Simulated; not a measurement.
# Run report: Al₃Cu₂, single-point calculation (part 1 of 2)

System: Al₃Cu₂ (slab, 10 atoms in the cell).
Method: DFT r2SCAN, scalar-relativistic, plane waves, PAW, no spin polarisation.

The structure derives from a Materials Project entry. It belongs to a series of runs on one base structure; here: (0 0 1) slab cut from the bulk. Figures and captions count atoms from 1; the log counts them from 0 in places.

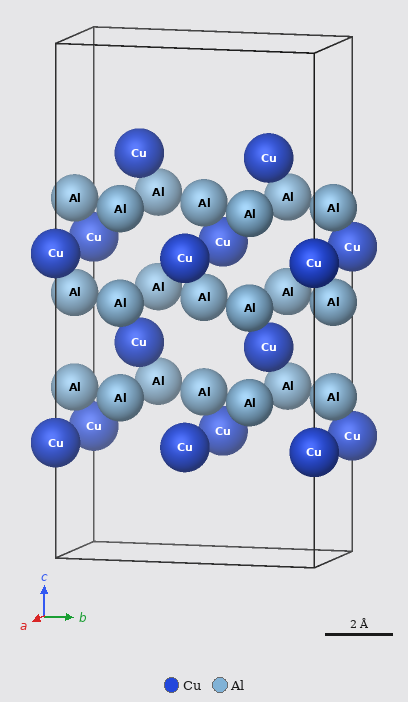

The structure as given in the input (spheres-only view of the 1 × 2 repeat of the cell, with the vacuum cut short, seen slightly off an axis). An atom can appear more than once, as a periodic image.

**Results in brief**

```csv
quantity,value
outcome,converged
electrons treated,94
free energy,−29765.5938 eV
"work function, top face",3.93 eV
"work function, bottom face",3.93 eV
Fermi energy,1.513 eV
gap on the k-point mesh,none (metallic)
work function (upper face),3.93 eV
largest force (length of the vector),0.623 eV/Å
hardware,"2 threads of Intel Xeon (Sapphire Rapids), 64 GiB of memory available, shared host"
wall time,33 s (CPU time 64 s)
peak memory,1.3 GiB
```

**Remarks**

The program warns: the exchange-correlation potential is rough where the density is thin.

**The input**
```yaml
crystal:
  lattice:
    - [4.0547150342, 0.0, 0.0]
    - [0.0, 4.0547150342, 0.0]
    - [0.0, 0.0, 23.6009625446]
  atoms:
    - { symbol: Cu, position: [0.0, 0.0, 0.3177836491] }
    - { symbol: Al, position: [0.0, 0.5, 0.3785224327] }
    - { symbol: Al, position: [0.5, 0.0, 0.3785224327] }
    - { symbol: Cu, position: [0.5, 0.5, 0.4392612164] }
    - { symbol: Al, position: [0.5, 0.0, 0.5] }
    - { symbol: Al, position: [0.0, 0.5, 0.5] }
    - { symbol: Cu, position: [0.0, 0.0, 0.5607387836] }
    - { symbol: Al, position: [0.0, 0.5, 0.6214775673] }
    - { symbol: Al, position: [0.5, 0.0, 0.6214775673] }
    - { symbol: Cu, position: [0.5, 0.5, 0.6822163509] }
basis:
  ecutwfc: 500
kpoints:
  mp_grid: { grid: [9, 9, 1] }
hamiltonian:
  xc: r2scan
scf:
  occupations: { method: gaussian, width: 0.1 }
output:
  forces: true
  stress: true
  eigenvalues: true
  write_density: true
  write_potential: true
  elf: true
  volumetric_format: npy
efield:
  axis: 3
  dipole_correction: true
  ramp_width: 0.04
```

Launch command:
```bash
dft run input.yaml --threads 2 --pin off --max-ram 5120MiB --backend cpu --events-out ev --progress --plain --runs-dir out
```

**Output**
```
Engine: dft, x86_64-unknown-linux-gnu
Pseudopotentials: kind: paw
Pseudopotential: Cu, paw, valence charge 19, recommended cutoff 500 eV (meta_gga), Cu.paw
Pseudopotential: Al, paw, valence charge 3, recommended cutoff 500 eV (meta_gga), Al.paw
Functional definition: r2SCAN
  parameter k0 = 0.174
  parameter k1 = 0.065
  parameter a1 = 4.9479
  exchange = r2scan_x(k0 = k0, k1 = k1, a1 = a1)
  correlation = r2scan_c
Crystal: 10 atoms, lattice volume = 388.017 Å³
Basis set: ecut = 500 eV, 9959 PW (Γ), exchange–correlation on 120×120×720 points (64 copies of the dense FFT grid, shifted against one another)
Bands: 57, of which v1, the nominal top of the filled ones, is band 47 counted from 1 (46 counted from 0)
Symmetry: 8 space group operations
k-points: 15 of 81
Non-local potential: Cu, projectors of the file, l = 0: 3, l = 1: 2, l = 2: 3, l = 3: 1
Non-local potential: Al, projectors of the file, l = 0: 2, l = 1: 2, l = 2: 1
PAW form: soft (Blöchl's): semilocal exchange-correlation on the pseudo side does not see the compensation charge
PAW frozen core: Cu, regenerated for the run's functional (the file was generated under x = pbe(κ = 0.804, μ = 0.2195149727645171), c = pbe(β = 0.06672455060314922))
PAW frozen core: Al, regenerated for the run's functional (the file was generated under x = pbe(κ = 0.804, μ = 0.2195149727645171), c = pbe(β = 0.06672455060314922))
PAW one-centre angular grid: Cu, 590 points (default); XC on 160 Gauss nodes
PAW one-centre angular grid: Al, 302 points (default); XC on 160 Gauss nodes
Initial density: superposition of atomic densities (neutral atoms: chi_scale 0, normalization atom), corrected by the library's trained network
Initial wavefunctions: pseudopotential atomic-orbital guess
Functional: x = r2scan, c = r2scan; τ floored in thin density (d = 2e-4 eV/Å³)
SCF iter   1: F=—  HF=-29765.623599 eV  |F-HF|=—  |Δ(HF+E_count)|=         —  Δρ=1.70e-2  dr2=7.72e-1  dr2_τ=3.34e-2  ethr=1.77e-3  p=0.000 e·Å  D=2.16e-13 V/Å  ΔV_dip=-0.00 eV  dr2_dipole=1.25e-6  V_vac-E_F(+/−)=4.32/4.32 eV  ⟨swp⟩=10.0  Hψ=3950  notcnv=0  defer=2
efield: sawtooth ramp at fractional position 0.9800 (placed from the atoms, in the widest stretch of the axis that holds none; the zero of the levels goes with the place), width 0.0400; the density the first Hamiltonian is built on has a dipole p = 0.000 e·Å; the dipole correction subtracts the counter field D = 2.16e-13 V/Å, which shifts the + side's vacuum level by -0.00 eV against the − side's; the planar-averaged density in the ramp window peaks in size at 2.0e-5 e/Å³
preconditioner: auto → LDOS  [metal: Δε(μ)=0.019 eV  Ē_g=6.832 eV  σ=0.100 eV  W_gap=0.11  n_scr=60 (ndim 8)  ℏωp=14.8 eV  f_vac=0.528  D(μ)=6.18/eV (n_scr^D=32)  β→1.0]
SCF iter   2: F=—  HF=-29766.300170 eV  |F-HF|=—  |Δ(HF+E_count)|=   6.77e-1  Δρ=4.22e-2  dr2=4.09e0  dr2_τ=1.81e-2  ethr=8.22e-4  p=0.000 e·Å  D=4.88e-5 V/Å  ΔV_dip=-0.00 eV  dr2_dipole=4.47e-6  V_vac-E_F(+/−)=3.89/3.89 eV  ⟨swp⟩=3.3  Hψ=1899  notcnv=0  defer=46  recentre
SCF iter   3: F=—  HF=-29765.622270 eV  |F-HF|=—  |Δ(HF+E_count)|=   6.78e-1  Δρ=7.19e-3  dr2=1.53e-1  dr2_τ=8.78e-4  ethr=8.22e-4  p=-0.000 e·Å  D=-1.37e-5 V/Å  ΔV_dip=0.00 eV  dr2_dipole=2.36e-10  V_vac-E_F(+/−)=4.14/4.14 eV  ⟨swp⟩=2.6  Hψ=1819  notcnv=0  defer=50
SCF iter   4: F=—  HF=-29765.593436 eV  |F-HF|=—  |Δ(HF+E_count)|=   2.88e-2  Δρ=1.10e-3  dr2=5.64e-3  dr2_τ=3.80e-5  ethr=1.63e-4  p=0.000 e·Å  D=1.26e-6 V/Å  ΔV_dip=-0.00 eV  dr2_dipole=3.95e-7  V_vac-E_F(+/−)=4.02/4.02 eV  ⟨swp⟩=2.0  Hψ=1430  notcnv=0  defer=47
SCF iter   5: F=—  HF=-29765.593971 eV  |F-HF|=—  |Δ(HF+E_count)|=   5.35e-4  Δρ=1.07e-3  dr2=3.01e-3  dr2_τ=1.81e-5  ethr=6.00e-6  p=-0.000 e·Å  D=-5.56e-5 V/Å  ΔV_dip=0.00 eV  dr2_dipole=3.18e-7  V_vac-E_F(+/−)=3.97/3.96 eV  ⟨swp⟩=2.4  Hψ=1496  notcnv=0  defer=47
SCF iter   6: F=—  HF=-29765.593702 eV  |F-HF|=—  |Δ(HF+E_count)|=   2.69e-4  Δρ=2.47e-4  dr2=2.19e-4  dr2_τ=3.67e-6  ethr=3.20e-6  p=-0.000 e·Å  D=-6.56e-6 V/Å  ΔV_dip=0.00 eV  dr2_dipole=4.98e-8  V_vac-E_F(+/−)=3.96/3.96 eV  ⟨swp⟩=2.0  Hψ=1183  notcnv=0  defer=47
SCF iter   7: F=—  HF=-29765.593869 eV  |F-HF|=—  |Δ(HF+E_count)|=   1.67e-4  Δρ=5.10e-5  dr2=1.58e-5  dr2_τ=2.26e-7  ethr=2.33e-7  p=-0.000 e·Å  D=-1.06e-5 V/Å  ΔV_dip=0.00 eV  dr2_dipole=3.11e-8  V_vac-E_F(+/−)=3.94/3.94 eV  ⟨swp⟩=2.0  Hψ=1270  notcnv=0  defer=47
SCF iter   8: F=—  HF=-29765.593820 eV  |F-HF|=—  |Δ(HF+E_count)|=   4.89e-5  Δρ=3.35e-5  dr2=5.76e-6  dr2_τ=3.73e-8  ethr=1.68e-8  p=-0.000 e·Å  D=-8.69e-6 V/Å  ΔV_dip=0.00 eV  dr2_dipole=1.55e-8  V_vac-E_F(+/−)=3.94/3.94 eV  ⟨swp⟩=2.2  Hψ=1399  notcnv=0  defer=47
SCF iter   9: F=—  HF=-29765.593824 eV  |F-HF|=—  |Δ(HF+E_count)|=   3.62e-6  Δρ=4.76e-5  dr2=5.42e-6  dr2_τ=2.90e-8  ethr=6.13e-9  p=-0.000 e·Å  D=-3.86e-7 V/Å  ΔV_dip=0.00 eV  dr2_dipole=6.58e-8  V_vac-E_F(+/−)=3.93/3.93 eV  ⟨swp⟩=2.0  Hψ=1353  notcnv=0  defer=47
SCF iter  10: F=—  HF=-29765.593823 eV  |F-HF|=—  |Δ(HF+E_count)|=   1.05e-6  Δρ=1.23e-5  dr2=5.19e-7  dr2_τ=4.64e-9  ethr=5.76e-9  p=-0.000 e·Å  D=-5.69e-6 V/Å  ΔV_dip=0.00 eV  dr2_dipole=2.65e-9  V_vac-E_F(+/−)=3.93/3.93 eV  ⟨swp⟩=2.0  Hψ=1349  notcnv=0  defer=47
SCF iter  11: F=-29765.593823 eV  HF=-29765.593823 eV  |F-HF|=2.50e-8  |Δ(HF+E_count)|=   7.44e-8  Δρ=2.06e-6  dr2=3.00e-8  dr2_τ=3.50e-10  ethr=1.06e-10  p=-0.000 e·Å  D=-2.90e-6 V/Å  ΔV_dip=0.00 eV  dr2_dipole=1.67e-9  V_vac-E_F(+/−)=3.93/3.93 eV  ⟨swp⟩=17.9  Hψ=7166  notcnv=0
SCF 1 converged in 11 iterations: F = -29765.593823 eV  dr2 = 3.00e-8
  greatest PAW one-centre occupation: 1.000 electrons in one spin orbital (limit 2), on the Cu atom at site 0 (counted from 0), in its partial waves of l = 0
```

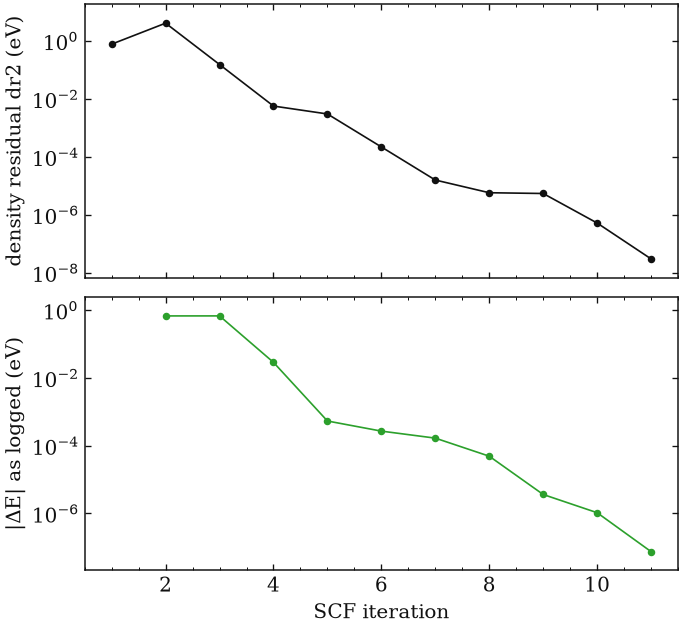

Convergence of the self-consistent field: density residual dr2 and size of the energy change against the SCF iteration. The residual comes down, with one marked jump up, by a factor of about 5, at step 2.

```
WARN: The output density's exchange-correlation potential varies sharply where the density is thin. Do not read a vacuum level from v_tot or v_xc, or from such a field of the output density. On a cell that repeats whose density bears no net charge and no dipole along the vacuum's axis use v_es (v_loc + v_h of the components); under efield.dipole_correction with no amplitude use v_es + v_field, which holds any external_charges[].barrier, or the levels of the report's work_function block, which leave it out; under a non-zero efield.amplitude the vacuum is tilted and has no level; on a cell that repeats and bears such a dipole with no correction it is tilted too, and efield.dipole_correction with no amplitude gives each side of its ramp a level where efield: is served; in a cell that repeats whose density bears a net charge (total_charge, or a fill off its count) it is curved and has none; of a slab under crystal.periodic whose density bears no net charge use v_es, which has a level on each side, short of where the two are joined; of another it falls or rises all the way out and has none; of a slab beside external_charges read slab_vacuum_level instead, which it has where they leave it neutral. The grid or the basis barely resolves most such structure, and the values can differ between equally converged runs; as a rule a tighter scf.convergence.dr2_threshold does not remove it. Where the density itself ripples (under the LDA too) a higher basis.ecutwfc lessens it. The files hold the spikes' plane waves up to the density's cutoff. Files: v_tot_of_output_density and the like, and their columns of v_z.tsv (output.write_potential); v_xc_of_output_density and the like, and their columns of v_comp_z.tsv (output.write_potential_components). Measured: with its Gaussian average of σ = 0.25 Å subtracted twice, the exchange-correlation potential is over 0.1 eV at 2984 of the grid points where the equally averaged density (valence and model cores) is under 1e-3 e/Å³, and 1.32 eV at the most among them, at an averaged density of 1.7e-8 e/Å³. The input density's (outcome.potential() and, of a run that writes arrays, v_tot and v_xc) is over 0.1 eV, so measured, at 1321 points of its own thin density, 0.748 eV at the most. See output.write_potential in the manual, Limitations
SCF converged after 11 iterations
Free energy (F): -29765.593823 eV
Harris-Foulkes:  -29765.593823 eV  (|F-HF|=2.50e-8)
Internal energy: -29765.557960 eV  (E = F + TS)
E sigma→0 (E₀):  -29765.575892 eV
Entropy (-TS):   -0.035863 eV (-3.586 meV/atom)
Fermi energy:    1.512783 eV
Dipole field:    D = 0.000037 V/Å  (p = 0.000079 e·Å, saw-weighted, corrected)
Work function:   Φ+ = 3.9319 eV   Φ− = 3.9327 eV
Levels:          The Fermi level and band energies are counted from a zero that moves with the ramp; work functions are not
```
